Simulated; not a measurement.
## Formation energy and levels of the vacancy V_Na in NaGaSi2O6 (C2/c)

Wanted: the transition levels of a vacancy in NaGaSi2O6 (C2/c), from a cell of 40 host atoms with 1 Na taken out.

Main program and level: unnamed code; place-levels on PBEsol runs: charge-transition levels and formation energies with image-charge correction and potential alignment at the atomic sites; PAW set soft_1.

## 1. Starting point

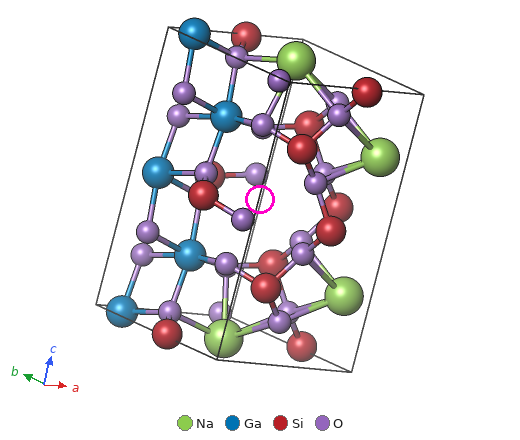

The starting structure, seen slightly off an axis (sodium green, gallium blue, silicon red, oxygen purple). A ring marks the centre wherever it is empty. Bonds to atoms that aren't drawn are left out. Some periodic images of atoms are drawn too.

The cell holds 39 atoms: 3 Na, 4 Ga, 8 Si and 24 O. Its edges and angles: a = 6.483 Å, b = 6.483 Å, c = 10.578 Å, α = 103.0°, β = 103.0°, γ = 84.5°. It derives from NaGaSi2O6 (space group C2/c). Nearest the centre at fractional (0.300, 0.700, 0.625): O36 at 2.38 Å, O37 at 2.38 Å, O14 at 2.40 Å, O32 at 2.40 Å, O31 at 2.43 Å, O30 at 2.43 Å, O29 at 2.78 Å, O9 at 2.78 Å.

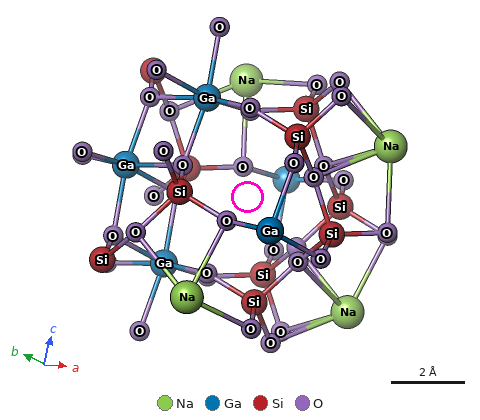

The atoms within 5 Å of the centre. A ring marks the centre wherever it is empty.

Screening for the image-charge correction: ε∞ = (3.09, 3.09, 3.12), ε0 = principal values (7.90, 7.97, 8.48), computed on the host (DFPT, PBEsol).

The cell's shortest repeat is 6.5 Å.

## 2. What was run first

A transition level is the Fermi level at which two charge states cost the same, so each charge needs its own total energy, at its own relaxed structure.

The atoms start from small random displacements, which break the site symmetry. Forces are taken at the zone centre alone. The cell holds 1 electron more than the neutral one, with a uniform background that keeps it neutral on the whole.

The sampling was tested on the host first: at the k-points planned (1x1x1 Gamma-centred) its energy lies 0.008 eV an atom from the dense-mesh value, under the bound of 0.02 eV set for this test; that bounds the host's error, not the defect's.

One state's input; the others differ in charge, spin, start and seed, and in occupations where the table says so.

Contents of qm1.relax/input.yaml:

```yaml
crystal:
  lattice:
    - [4.79943929, -4.35896813, 0.00807315]
    - [4.79943929, 4.35896813, 0.00807315]
    - [-3.23626607, 0.0, 10.07128262]
  atoms:
    - { symbol: Na, position: [0.30018337, 0.69981663, 0.125] }
    - { symbol: Na, position: [0.69981663, 0.30018337, 0.375] }
    - { symbol: Ga, position: [0.90211284, 0.09788716, 0.125] }
    - { symbol: Ga, position: [0.09788716, 0.90211284, 0.375] }
    - { symbol: Si, position: [0.19917918, 0.38228882, 0.3652136] }
    - { symbol: Si, position: [0.80082082, 0.61771118, 0.1347864] }
    - { symbol: Si, position: [0.61771118, 0.80082082, 0.3847864] }
    - { symbol: Si, position: [0.38228882, 0.19917918, 0.1152136] }
    - { symbol: O, position: [0.63681277, 0.6568296, 0.49683284] }
    - { symbol: O, position: [0.3431704, 0.36318723, 0.25316716] }
    - { symbol: O, position: [0.36318723, 0.3431704, 0.00316716] }
    - { symbol: O, position: [0.6568296, 0.63681277, 0.24683284] }
    - { symbol: O, position: [0.38170265, 0.90166666, 0.34878119] }
    - { symbol: O, position: [0.09833334, 0.61829735, 0.40121881] }
    - { symbol: O, position: [0.61829735, 0.09833334, 0.15121881] }
    - { symbol: O, position: [0.90166666, 0.38170265, 0.09878119] }
    - { symbol: O, position: [0.96745061, 0.81010231, 0.18320698] }
    - { symbol: O, position: [0.18989769, 0.03254939, 0.06679302] }
    - { symbol: O, position: [0.03254939, 0.18989769, 0.31679302] }
    - { symbol: O, position: [0.81010231, 0.96745061, 0.43320698] }
    - { symbol: Na, position: [0.69981663, 0.30018337, 0.875] }
    - { symbol: Ga, position: [0.90211284, 0.09788716, 0.625] }
    - { symbol: Ga, position: [0.09788716, 0.90211284, 0.875] }
    - { symbol: Si, position: [0.19917918, 0.38228882, 0.8652136] }
    - { symbol: Si, position: [0.80082082, 0.61771118, 0.6347864] }
    - { symbol: Si, position: [0.61771118, 0.80082082, 0.8847864] }
    - { symbol: Si, position: [0.38228882, 0.19917918, 0.6152136] }
    - { symbol: O, position: [0.63681277, 0.6568296, 0.99683284] }
    - { symbol: O, position: [0.3431704, 0.36318723, 0.75316716] }
    - { symbol: O, position: [0.36318723, 0.3431704, 0.50316716] }
    - { symbol: O, position: [0.6568296, 0.63681277, 0.74683284] }
    - { symbol: O, position: [0.38170265, 0.90166666, 0.84878119] }
    - { symbol: O, position: [0.09833334, 0.61829735, 0.90121881] }
    - { symbol: O, position: [0.61829735, 0.09833334, 0.65121881] }
    - { symbol: O, position: [0.90166666, 0.38170265, 0.59878119] }
    - { symbol: O, position: [0.96745061, 0.81010231, 0.68320698] }
    - { symbol: O, position: [0.18989769, 0.03254939, 0.56679302] }
    - { symbol: O, position: [0.03254939, 0.18989769, 0.81679302] }
    - { symbol: O, position: [0.81010231, 0.96745061, 0.93320698] }
  host:
    repeats: [1, 1, 2]
    atoms:
      - { symbol: Na, position: [0.30018337, 0.69981663, 0.25] }
      - { symbol: Na, position: [0.69981663, 0.30018337, 0.75] }
      # ... 18 more atoms of the perfect host
total_charge: -1
basis:
  ecutwfc: 420
  xc_grid: 2
hamiltonian:
  xc: pbesol
  pseudopotentials: { kind: paw, paw: { folder: soft_1 }, xc_functional: pbe }
kpoints:
  mp_grid: { grid: [1, 1, 1] }
scf:
  occupations: { method: fixed }
  max_iter: 60
output:
  forces: true
  charged_corrections:
    epsilon: [3.09, 3.09, 3.12]
    static_epsilon: [[8.29, 0.0, -0.27], [0.0, 7.97, 0.0], [-0.27, 0.0, 8.09]]
    defect_position: [0.300183, 0.699817, 0.625]
relax:
  f_tol: 0.02
  max_steps: 80
  random_displacement: { seed: 9089 }
checkpoint:
  write: "../qm1.relax.run"
  compress: false
  write_wavefunctions: true
  write_every: 100000
```

Run with:

```console
> dft run input.yaml --threads 4 --pin off --max-ram 15073MiB --backend cpu --events-out ev --progress --plain --runs-dir out
```

The run of this state that the levels use, under PBEsol:

Contents of qm1.point/input.yaml:

```yaml
crystal:
  checkpoint: "../qm1.relax.run"
  host: checkpoint
total_charge: -1
basis:
  ecutwfc: 420
  xc_grid: 2
hamiltonian:
  xc: pbesol
  pseudopotentials: { kind: paw, paw: { folder: soft_1 }, xc_functional: pbe }
kpoints:
  mp_grid: { grid: [1, 1, 1] }
scf:
  occupations: { method: fermi_dirac, width: 0.01 }
  max_iter: 60
output:
  forces: true
  eigenvalues: true
  charged_corrections:
    epsilon: [3.09, 3.09, 3.12]
    static_epsilon: [[8.29, 0.0, -0.27], [0.0, 7.97, 0.0], [-0.27, 0.0, 8.09]]
    defect_position: [0.300183, 0.699817, 0.625]
  eigenstates: { localisation: true }
  populations: true
  band_densities: [{ bands: [v1, v1] }, { bands: [c1, c1] }]
  write_density: true
  write_potential: true
  volumetric_format: npy
  elf: true
checkpoint:
  read: "../qm1.relax.run"
  write: "../qm1.point.run"
  compress: false
  write_wavefunctions: false
  write_every: 100000
```

Relaxations under PBEsol at the zone centre alone; times on 4 threads of Arm Neoverse V1, shared host:

```tsv
charge	moment (μB)	occupations	outcome	steps	largest displacement against the far atoms (Å)	time
−1	0	fixed	converged	6	0.11	11 s
0	1	fixed	not converged	1	-	29 s
0	1	fermi-dirac	converged	7	0.13	40 s
+1	0	fixed	not converged	-	-	6.5 s
+1	0	fermi-dirac	converged	6	0.15	22 s
+1	2	fixed	not converged	-	-	17 s
+1	2	fermi-dirac	converged	7	0.13	39 s
```

Single points under PBEsol at the zone centre alone; times on 4 threads of Arm Neoverse V1, shared host:

```tsv
charge	moment (μB)	occupations	outcome	time
−1	0	fermi-dirac	converged	2.6 s
0	1	fermi-dirac	converged	7.5 s
+1	0	fermi-dirac	converged	2 s
+1	2	fermi-dirac	converged	7.3 s
```

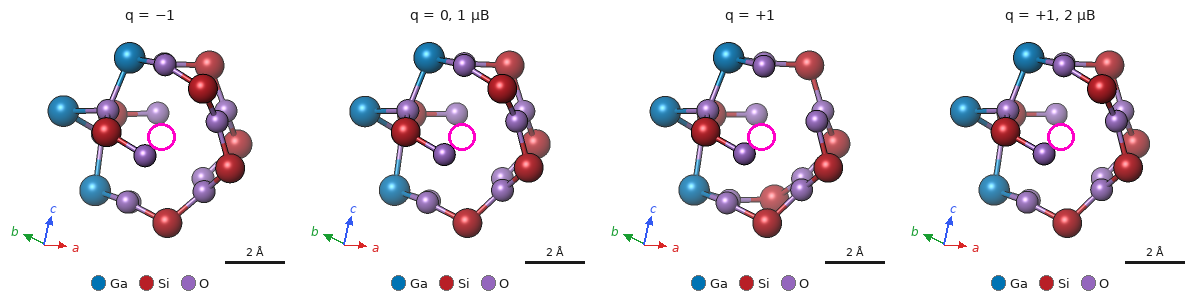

The structures near the centre after relaxation with PBEsol, by charge. A ring marks the centre wherever it is empty.

Distances (Å) from the ideal centre to the nearest atoms after relaxation with PBEsol:

```tsv
charge	moment (μB)	1.	2.	3.	4.	5.	6.
−1	0	O 2.43	O 2.44	O 2.48	O 2.48	O 2.51	O 2.51
0	1	O 2.42	O 2.42	O 2.44	O 2.46	O 2.52	O 2.54
+1	0	O 2.40	O 2.41	O 2.44	O 2.45	O 2.55	O 2.55
+1	2	O 2.42	O 2.42	O 2.43	O 2.44	O 2.53	O 2.53
```

## 3. Placing the levels, PBEsol, the zone centre alone

A charged cell interacts with its images and the background, and its potential has another zero than the host's. place-levels removes the first by a point-charge model, screened by the static dielectric constant since the ions have relaxed around the charge, and the second by comparing potentials at atoms far from the defect.

The host is a run of the defect-free crystal in the same cutoffs, grids and k-points, so that basis and sampling errors cancel in part in the differences. The host is run in a cell of 20 atoms on a matching mesh. Its band edges are searched through the zone by a band path, so the gap is smaller than, or equal to, that on the mesh. Chemical potentials are energies per atom of Na (bcc), run with the same functional and cutoff.

Contents of levels.point.yaml:

```yaml
host:
  run: host.point.run
states: [qm1.point.run, q0_M1.point.run, qp1.point.run, qp1_M2.point.run]
geometry_from:
  qm1.point.run: qm1.relax.run
  q0_M1.point.run: q0_M1.relax_smeared.run
  qp1.point.run: qp1.relax_smeared.run
  qp1_M2.point.run: qp1_M2.relax_smeared.run
  host.point.run: host.relax.run
chemical_potentials:
  Na:
    energy: -1475.868459
    dataset: <sha256 of the dataset>
epsilon: [3.09, 3.09, 3.12]
static_epsilon:
  - [8.29, 0.0, -0.27]
  - [0.0, 7.97, 0.0]
  - [-0.27, 0.0, 8.09]
vertical:
  - { from: qm1.point.run, to: qm1.point_neutral.run }
  - { from: qp1.point.run, to: qp1.point_neutral.run }
  - { from: qp1_M2.point.run, to: qp1_M2.point_neutral.run }
```

Run with:

```console
> dft place-levels levels.point.yaml -- --threads 4 --pin off --max-ram 15073MiB
```

Numbers of over 12 decimals in the logs are rounded to 6 here.

The log of the run:

```text
[... repeated set-up lines and file paths are left out, and long positions are rounded to six places ...]
(+1/0) 0.000 eV above the valence edge (-0.033 eV without the band-filling correction), 4.430 eV under the conduction edge
(0/-1) 0.320 eV above the valence edge, 4.110 eV under the conduction edge
formation energy of charge +1: +4.972 eV with the Fermi level at the valence edge
formation energy of charge 0: +4.972 eV with the Fermi level at the valence edge
formation energy of charge -1: +5.292 eV with the Fermi level at the valence edge
vertical -1 to 0: no energy, since no alignment is typed
  the change from vertical[0].from (qm1.point.run) to vertical[0].to (qm1.point_neutral.run): by its potential at epsilon [3.09, 3.09, 3.12] it stands at 0.405 0.596 0.624, with an rms radius of about 4.8 Å (2.6 2.6 3.2 Å across the planes of the cell's [...]
vertical +1 to 0: no energy, since no alignment is typed
  the change from vertical[1].from (qp1.point.run) to vertical[1].to (qp1.point_neutral.run): by its potential at epsilon [3.09, 3.09, 3.12] it is spread over the cell along a vector, with an rms radius of about 5.9 Å (2.4 2.4 4.9 Å across the planes of the [...]
vertical +1 to 0: no energy, since no alignment is typed
  the change from vertical[2].from (qp1_M2.point.run) to vertical[2].to (qp1_M2.point_neutral.run): by its potential at epsilon [3.09, 3.09, 3.12] it stands at 0.390 0.611 0.623, with an rms radius of about 5.0 Å (2.1 2.1 4.0 Å across the planes of the cell's [...]
  edges by pbesol, gap 4.430 eV; the host is sampled to repeats of 6.48 Å
  the defect's cells are sampled to repeats of 6.48 Å, like sampling
  charge +1: -37872.5246 eV with its correction of -0.463 eV, at epsilon [[8.29, 0, -0.27], [0, 7.97, 0], [-0.27, 0, 8.09]], aligned at sites: -0.7747 eV, mean over 25 atomic sites at or beyond 3.24 Å from the host's site at [0.3007, 0.6993, 0.6250] by the [...]
  states[3] (qp1_M2.point.run): levels filled in part (TS 0.003 eV): its energy is of no whole electron's
  charge 0: +0.000 eV for its dipole among its images, +0.000 omitted
  states[1] (q0_M1.point.run): levels filled in part (TS 0.003 eV): its energy is of no whole electron's
  charge -1: -37860.9927 eV with its correction of +0.703 eV, at epsilon [[8.29, 0, -0.27], [0, 7.97, 0], [-0.27, 0, 8.09]], aligned at sites: -0.3919 eV, mean over 25 atomic sites at or beyond 3.24 Å from the host's site at [0.3007, 0.6993, 0.6250] by the [...]
  charge +1: states[2] (qp1.point.run) stands 0.065 eV higher, with a moment of 0.00 μB against 2.00
  states[2] (qp1.point.run): levels filled in part (TS 0.029 eV): its energy is of no whole electron's
  of states[3] (qp1_M2.point.run): it parts from the run at its places by a charge that spreads by about 4 Å along one vector (1.7 Å or more is wide), by its potential at epsilon [3.09, 3.09, 3.12], taken for that of held ions (one typed too small widens it), [...]
  of states[1] (q0_M1.point.run): its only k-point is the zone centre, where a defect's energies can be off by tenths of an eV or more: see "From the zone centre to a mesh" in the quickstart; [...]
  of states[0] (qm1.point.run): it parts from the run at its places by a charge that spreads by about 2.6 Å along one vector (1.1 Å or more is wide), by its potential at epsilon [3.09, 3.09, 3.12], taken for that of held ions (one typed too small widens it), [...]
  of states[2] (qp1.point.run): it parts from the run at its places by a charge that spreads by about 4.9 Å along one vector (1.7 Å or more is wide), by its potential at epsilon [3.09, 3.09, 3.12], taken for that of held ions (one typed too small widens it), [...]
  of vertical[0].from (qm1.point.run): its only k-point is the zone centre, where a defect's energies can be off by tenths of an eV or more: see "From the zone centre to a mesh" in the quickstart; [...]
  vertical[0].to (qm1.point_neutral.run): levels filled in part (TS 0.014 eV): its energy is of no whole electron's
  of vertical[0].to (qm1.point_neutral.run): its only k-point is the zone centre, where a defect's energies can be off by tenths of an eV or more: see "From the zone centre to a mesh" in the quickstart; [...]
  vertical[1].from (qp1.point.run): levels filled in part (TS 0.029 eV): its energy is of no whole electron's
  of vertical[1].from (qp1.point.run): its only k-point is the zone centre, where a defect's energies can be off by tenths of an eV or more: see "From the zone centre to a mesh" in the quickstart; [...]
  vertical[1].to (qp1.point_neutral.run): levels filled in part (TS 0.002 eV): its energy is of no whole electron's
  of vertical[1].to (qp1.point_neutral.run): its only k-point is the zone centre, where a defect's energies can be off by tenths of an eV or more: see "From the zone centre to a mesh" in the quickstart; [...]
  vertical[2].from (qp1_M2.point.run): levels filled in part (TS 0.003 eV): its energy is of no whole electron's
  of vertical[2].from (qp1_M2.point.run): its only k-point is the zone centre, where a defect's energies can be off by tenths of an eV or more: see "From the zone centre to a mesh" in the quickstart; [...]
  vertical[2].to (qp1_M2.point_neutral.run): levels filled in part (TS 0.002 eV): its energy is of no whole electron's
  of vertical[2].to (qp1_M2.point_neutral.run): its only k-point is the zone centre, where a defect's energies can be off by tenths of an eV or more: see "From the zone centre to a mesh" in the quickstart; [...]
```

Elapsed: 0.4 s, on 4 threads of Arm Neoverse V1, shared host.

Under PBEsol the gap is 4.43 eV, (+1/0) 0.00 (with band filling), (0/−1) 0.32 eV.

Levels between the charges placed, in eV above the valence top:

```tsv
	gap (eV)	(+1/0)	(0/−1)
PBEsol	4.43	0.00	0.32
```

Corrections by state:

```tsv
charge	moment (μB)	image terms and alignment (eV)	band filling (eV)	ε used	over the lowest of its charge, as the program ranks them, band filling apart (eV)
+1	2.0	-0.463	-0.033	principal values (7.90, 7.97, 8.48)	0.000
0	1.0	0.000	-	-	0.000
−1	0.0	0.703	-	principal values (7.90, 7.97, 8.48)	0.000
+1	0.0	-0.552	-	principal values (7.90, 7.97, 8.48)	0.065
```

The charged structures listed were also run neutral, and place-levels reads from each pair, by the potential or the spins, how wide the charge is by which they differ; that can be the carrier of either run.

```tsv
charge	rms radius (Å)	spread where it is widest against the cell (Å)	wide from (Å)	reading
+1	5.0	4.03	1.75	wide
−1	4.8	2.56	1.09	wide
```

The neutral runs of these pairs need not share the spin of the lowest neutral state, and very wide values only mean spread over the cell.

From the program's caveats on the states, each cut to its opening words:

- charge +1 (2 μB): it parts from the run at its places by a charge that spreads by about 4 Å along one vector (1.7 Å or more is wide), by its potential at epsilon [3.09, 3.09, [...]
- charge +1 (2 μB), 0 (1 μB), −1, +1: its only k-point is the zone centre, where a defect's energies can be off by tenths of an eV or more
- charge +1 (2 μB): a band-filling correction moves a carrier to the host's band edge, which changes its energy by -0.033 eV
- charge +1 (2 μB): the far atoms show a dipole or second moment of the defect's charge, for which the correction takes or leaves out 0.125 eV: further moments aren't read, and [...]
- charge +1 (2 μB): its displacements don't fall off away from the defect: farther atoms stand 0.01 Å off the host's places
- charge 0 (1 μB): its alignment with the host at atomic sites is doubtful: the mean over the far sites moves by -0.0729 eV from their farther parts to their nearer, more than [...]
- charge −1: it parts from the run at its places by a charge that spreads by about 2.6 Å along one vector (1.1 Å or more is wide), by its potential at epsilon [3.09, 3.09, [...]
- charge −1: its alignment with the host at atomic sites is doubtful: the mean over the far sites moves by -0.0918 eV from their farther parts to their nearer, more than [...]
- charge −1: the far atoms show a dipole or second moment of the defect's charge, for which the correction takes or leaves out 0.072 eV: further moments aren't read, and [...]
- charge −1: its displacements don't fall off away from the defect: farther atoms stand 0.019 Å off the host's places
- charge +1: it parts from the run at its places by a charge that spreads by about 4.9 Å along one vector (1.7 Å or more is wide), by its potential at epsilon [3.09, 3.09, [...]
- charge +1: the far atoms show a dipole or second moment of the defect's charge, for which the correction takes or leaves out 0.19 eV: further moments aren't read, and the [...]
- charge +1: its displacements don't fall off away from the defect: farther atoms stand 0.012 Å off the host's places

Chemical potentials of the elements' reference phases, run alike. Formation energies (elemental references), with the Fermi level at the valence top and at the conduction bottom (gap 4.43 eV):

```tsv
charge	at valence top (eV)	at conduction bottom (eV)	correction included (eV)
+1	4.97	9.40	-0.50
0	4.97	4.97	0.00
−1	5.29	0.86	0.70
```

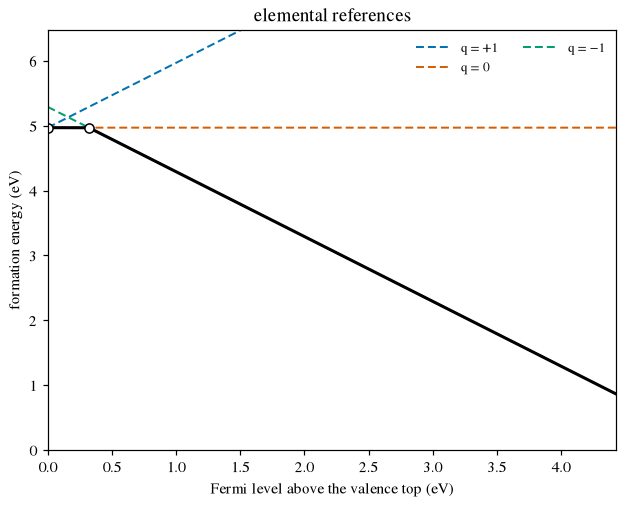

Formation energy against Fermi level; the thick line follows the lowest charge state and circles mark the transition levels.

Charge transition levels, in eV, zero at the valence-band top of the host:

```tsv
	conduction bottom	valence top
V_Na	4.43	0.00
```

```tsv
	level	energy (eV)
V_Na	(+1/0)	0.00
V_Na	(0/−1)	0.32
```

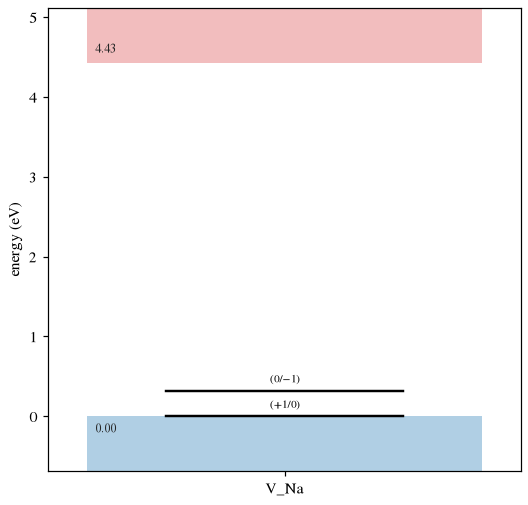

Charge transition levels. Shaded: valence and conduction bands.

## 4. Levels against the band edges, PBEsol, cutoff 250

Contents of qm1.s0/input.yaml:

```yaml
crystal:
  checkpoint: "../qm1.relax.run"
  host: checkpoint
total_charge: -1
basis:
  ecutwfc: 250
  xc_grid: 2
hamiltonian:
  xc: pbesol
  pseudopotentials: { kind: paw, paw: { folder: soft_1 }, xc_functional: pbe }
kpoints:
  mp_grid: { grid: [1, 1, 1] }
scf:
  occupations: { method: fermi_dirac, width: 0.01 }
  max_iter: 60
output:
  forces: true
  eigenvalues: true
  charged_corrections:
    epsilon: [3.09, 3.09, 3.12]
    static_epsilon: [[8.29, 0.0, -0.27], [0.0, 7.97, 0.0], [-0.27, 0.0, 8.09]]
    defect_position: [0.300183, 0.699817, 0.625]
checkpoint:
  write: "../qm1.s0.run"
  compress: false
  write_wavefunctions: false
  write_every: 100000
```

Wall time 2.2 s (4 threads); peak memory 0.41 GiB; 6.9 s of CPU time.

Contents of levels.s0.yaml:

```yaml
host:
  run: host.s0.run
states: [qm1.s0.run, q0_M1.s0.run, qp1.s0.run, qp1_M2.s0.run]
geometry_from:
  qm1.s0.run: qm1.relax.run
  q0_M1.s0.run: q0_M1.relax_smeared.run
  qp1.s0.run: qp1.relax_smeared.run
  qp1_M2.s0.run: qp1_M2.relax_smeared.run
  host.s0.run: host.relax.run
```

Run with:

```console
> dft place-levels levels.s0.yaml -- --threads 4 --pin off --max-ram 15073MiB
```

The log of the run:

```text
[...]
(0/-1) 0.348 eV above the valence edge, 3.948 eV under the conduction edge
  edges by pbesol, gap 4.296 eV; the host is sampled to repeats of 6.48 Å
[... the lines on each state left out ...]
```

Run time: 0.23 s. Hardware: 4 threads.

Under PBEsol the gap is 4.30 eV, (+1/0) 0.00 (with band filling), (0/−1) 0.35 eV; the stage before (PBEsol) gave a gap of 4.43 eV and levels within 0.03 eV of these.

(Continued in part 2 of 2.)

[Logs are printed without paths, hosts, clocks, repeated set-up lines and the standing remarks that a program may print on its own settings, such as how far it seeks lower states.]

[Hosts, paths, dates, database ids (printed as entryN), source tags and the programs' standing remarks are cut or masked in the printed files.]

[Where a table of states has a column of steps, it counts the stored structures, which are thinned; the runs took as many ionic steps or more.]

[A defect's name tells the site on which it was built; relaxed atoms can leave that site.]

[For some hosts the program warned that the k-mesh of the response run may be too coarse for force constants and the static dielectric constant; such warnings are not shown here.]
